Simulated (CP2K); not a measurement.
# ClF (chlorine monofluoride): HF/3-21G

What is the energy change on altering one bond length of ClF (chlorine monofluoride) at HF/3-21G? 

Program for the calculation: CP2K 2026.2.

10 further runs of the same task are left out: 5 that didn't finish, 5 set aside as unsound or not needed.

**Measured values to compare with.**

NIST CCCBDB quotes, for the gas: dipole moment 0.88 D.

The runs below are set against these values where they give the same quantity.

### 1 The molecule

ClF: 2 atoms, total charge 0, spin state singlet. As SMILES, `FCl`. Geometry: relaxed at PBE0-D4/def2-TZVP.

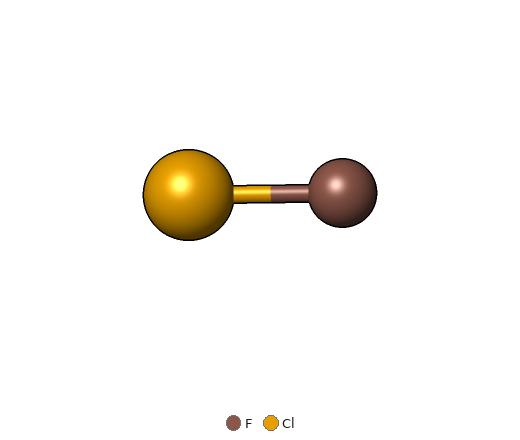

Viewed from a chosen angle; fluorine brown, chlorine amber.

### 2 The energy at HF/3-21G

molecule.xyz reads:

```xyz
2

F      0.000000     0.000000     0.031290
Cl     0.000000     0.000000     1.650960
```

job.inp reads:

```
&FORCE_EVAL
 METHOD QUICKSTEP
 &DFT
  BASIS_SET_FILE_NAME ./3_21g.basis
  POTENTIAL_FILE_NAME POTENTIAL
  CHARGE 0
  MULTIPLICITY 1
  &QS
   METHOD GAPW
   EPS_DEFAULT 1.0E-10
  &END
  &MGRID
   CUTOFF 280
   REL_CUTOFF 50
   NGRIDS 4
  &END
  &POISSON
   PERIODIC NONE
   POISSON_SOLVER MULTIPOLE
  &END
  &SCF
   SCF_GUESS ATOMIC
   EPS_SCF 1.0E-07
   MAX_SCF 100
   ADDED_MOS 3
   &DIAGONALIZATION
    ALGORITHM STANDARD
   &END
   &MIXING
    METHOD DIRECT_P_MIXING
    ALPHA 0.4
   &END
  &END
  &XC
   &XC_FUNCTIONAL NONE
   &END
   &HF
    FRACTION 1
    &SCREENING
     EPS_SCHWARZ 1.0E-10
     SCREEN_ON_INITIAL_P F
    &END
    &INTERACTION_POTENTIAL
     POTENTIAL_TYPE COULOMB
    &END
    &MEMORY
     MAX_MEMORY 1050
    &END
   &END
  &END
  &PRINT
   &MOMENTS
    PERIODIC F
    REFERENCE COM
    MAX_MOMENT 1
   &END
   &MO ON
    ENERGIES T
    OCCUPATION_NUMBERS T
    NDIGITS 6
    &EACH
     QS_SCF 0
    &END
    ADD_LAST NUMERIC
   &END
   &LOWDIN ON
   &END
   &HIRSHFELD OFF
   &END
  &END
 &END
 &SUBSYS
  &CELL
   ABC [angstrom] 7 7 8.6
   PERIODIC NONE
  &END
  &TOPOLOGY
   COORD_FILE_NAME molecule.xyz
   COORD_FILE_FORMAT XYZ
   &CENTER_COORDINATES
   &END
  &END
  &KIND F
   BASIS_SET 3-21G
   POTENTIAL ALL
   LEBEDEV_GRID 194
   RADIAL_GRID 100
  &END
  &KIND Cl
   BASIS_SET 3-21G
   POTENTIAL ALL
   LEBEDEV_GRID 194
   RADIAL_GRID 100
  &END
 &END
&END
&GLOBAL
 PROJECT job
 RUN_TYPE ENERGY
 PRINT_LEVEL MEDIUM
&END
```

The run is started by

```sh
$ OMP_NUM_THREADS=1 cp2k.psmp -i job.inp -o job.out
```

The program printed:

```text
CP2K| version string:                                       CP2K version 2026.2
[...]
 GLOBAL| Method name                                                        CP2K
[...]
 GLOBAL| Run type                                                         ENERGY
[...]
 DFT| Spin restricted Kohn-Sham (RKS) calculation                            RKS
 DFT| Multiplicity                                                             1
[...]
 DFT| Charge                                                                   0
[...]
 QS| Method:                                                                GAPW
[...]
 QS| Density cutoff [a.u.]:                                                140.0
[...]
 QS| Relative density cutoff [a.u.]:                                        25.0
[...]
                             - Atoms:                                          2
[...]
                             - Spherical basis functions:                     22
[...]
 Number of electrons:                                                         26
[...]
     1 P_Mix/Diag. 0.40E+00    0.3     0.41006894      -556.1176697121 -5.56E+02
[...]
    14 DIIS/Diag.  0.51E-07    0.1     0.00000003      -556.1029975538 -1.14E-13
  *** SCF run converged in    14 steps ***
[...]
  Overlap energy of the core charge distribution:               0.00000000223007
  Self energy of the core charge distribution:               -303.40581608150745
  Core Hamiltonian energy:                                   -267.71762365862713
  Hartree energy:                                              46.50520639220003
  Exchange-correlation energy:                                  0.00000000000000
  Hartree-Fock Exchange energy:                               -37.57157043881038
[...]
                     Mulliken Population Analysis
 #  Atom  Element  Kind  Atomic population                           Net charge
       1     F        1          9.343517                             -0.343517
       2     Cl       2         16.656483                              0.343517
 # Total charge                             26.000000                  0.000000
[...]
  Dipole moment [Debye]
    X=  0.1153839E-09 Y=  0.1153903E-09 Z=  0.1179359E+01  Total=      1.1793591
 ENERGY| Total FORCE_EVAL ( QS ) energy [hartree]           -556.102997553831301
[...]
```

Run time: 2.1 s. Hardware: 1 thread of Arm Neoverse V1, shared host; peak memory 0.3 GiB.

### 3 The distorted shape, same level

calc.inp reads:

```
&GLOBAL
  PROJECT calc
  RUN_TYPE ENERGY
  PRINT_LEVEL MEDIUM
&END GLOBAL

&FORCE_EVAL
  METHOD Quickstep
  &DFT
    BASIS_SET_FILE_NAME ./3_21g.basis
    POTENTIAL_FILE_NAME POTENTIAL
    CHARGE 0
    MULTIPLICITY 1
    &QS
      METHOD GAPW
      EPS_DEFAULT 1.0E-10
    &END QS
    &MGRID
      CUTOFF 280
      REL_CUTOFF 50
      NGRIDS 4
    &END MGRID
    &POISSON
      PERIODIC NONE
      POISSON_SOLVER MULTIPOLE
    &END POISSON
    &SCF
      SCF_GUESS ATOMIC
      EPS_SCF 1.0E-06
      MAX_SCF 40
      &OT ON
        MINIMIZER DIIS
        PRECONDITIONER FULL_ALL
      &END OT
      &OUTER_SCF
        EPS_SCF 1.0E-06
        MAX_SCF 10
      &END OUTER_SCF
    &END SCF
    &XC
      &XC_FUNCTIONAL NONE
      &END XC_FUNCTIONAL
      &HF
        FRACTION 1
        &SCREENING
          EPS_SCHWARZ 1.0E-10
          SCREEN_ON_INITIAL_P F
        &END SCREENING
        &INTERACTION_POTENTIAL
          POTENTIAL_TYPE COULOMB
        &END INTERACTION_POTENTIAL
        &MEMORY
          MAX_MEMORY 1050
        &END MEMORY
      &END HF
    &END XC
    &PRINT
      &MOMENTS
        PERIODIC F
        REFERENCE COM
        MAX_MOMENT 1
      &END MOMENTS
      &MO_CUBES
        NLUMO 3
        NHOMO -1
        WRITE_CUBE F
      &END MO_CUBES
      &LOWDIN ON
      &END LOWDIN
      &HIRSHFELD OFF
      &END HIRSHFELD
    &END PRINT
  &END DFT
  &SUBSYS
    &CELL
      ABC [angstrom] 7 7 9.1
      PERIODIC NONE
    &END CELL
    &COORD
      F      3.500000     3.500000     3.497200
      Cl     3.500000     3.500000     5.602800
    &END COORD
    &KIND F
      BASIS_SET 3-21G
      POTENTIAL ALL
      LEBEDEV_GRID 194
      RADIAL_GRID 100
    &END KIND
    &KIND Cl
      BASIS_SET 3-21G
      POTENTIAL ALL
      LEBEDEV_GRID 194
      RADIAL_GRID 100
    &END KIND
  &END SUBSYS
&END FORCE_EVAL
```

The run is started by

```sh
$ OMP_NUM_THREADS=1 cp2k.psmp -i calc.inp > calc.out 2>&1
```

The program printed:

```text
CP2K| version string:                                       CP2K version 2026.2
[...]
 GLOBAL| Method name                                                        CP2K
[...]
 GLOBAL| Run type                                                         ENERGY
[...]
 DFT| Spin restricted Kohn-Sham (RKS) calculation                            RKS
 DFT| Multiplicity                                                             1
[...]
 DFT| Charge                                                                   0
[...]
 QS| Method:                                                                GAPW
[...]
 QS| Density cutoff [a.u.]:                                                140.0
[...]
 QS| Relative density cutoff [a.u.]:                                        25.0
[...]
                             - Atoms:                                          2
[...]
                             - Spherical basis functions:                     22
[...]
 Number of electrons:                                                         26
[...]
     1 OT DIIS     0.15E+00    0.4     0.74182070      -542.7284732940 -5.43E+02
[...]
     7 OT DIIS     0.15E+00    0.1     0.00000093      -556.0494014619 -6.38E-10
  *** SCF run converged in     7 steps ***
[...]
  Overlap energy of the core charge distribution:               0.00000000000000
  Self energy of the core charge distribution:               -303.40581608150745
  Core Hamiltonian energy:                                   -268.19188344807628
  Hartree energy:                                              46.87544348554090
  Exchange-correlation energy:                                  0.00000000000000
  Hartree-Fock Exchange energy:                               -37.37354811109038
[...]
                     Mulliken Population Analysis
 #  Atom  Element  Kind  Atomic population                           Net charge
       1     F        1          9.132014                             -0.132014
       2     Cl       2         16.867986                              0.132014
 # Total charge                             26.000000                 -0.000000
[...]
  Dipole moment [Debye]
    X=  0.2630669E-06 Y=  0.8973946E-07 Z=  0.1286686E+01  Total=      1.2866859
[...]
 HOMO - LUMO gap [eV] :   12.158697
 ENERGY| Total FORCE_EVAL ( QS ) energy [hartree]           -556.049401461861976
[...]
```

Wall time 6.3 s (1 thread of Arm Neoverse V1, shared host); peak memory 0.31 GiB.

### 4 Summary of results

At HF/3-21G:

| quantity | value |
| --- | --- |
| first shape: total energy | -556.10300 Eh |
| first shape: dipole moment | 1.18 D |
| first shape: HOMO energy | -13.27 eV |
| first shape: LUMO energy | 2.63 eV |
| first shape: HOMO–LUMO gap | 15.90 eV |
| distorted shape: total energy | -556.04940 Eh |
| distorted shape: dipole moment | 1.29 D |
| distorted shape: HOMO energy | -14.09 eV |
| distorted shape: LUMO energy | -1.93 eV |
| distorted shape: HOMO–LUMO gap | 12.16 eV |
| energy change with the F1–Cl2 bond stretched from 1.620 to 2.106 Å | 1.458 eV |

With the F1–Cl2 bond stretched from 1.620 to 2.106 Å the energy rises by 1.46 eV (141 kJ/mol). The first shape isn't relaxed at this level, so the change isn't measured from a minimum. Experiment gives 0.88 D for the dipole moment (NIST CCCBDB), so the computed value is 0.30 D (34 %) too high.
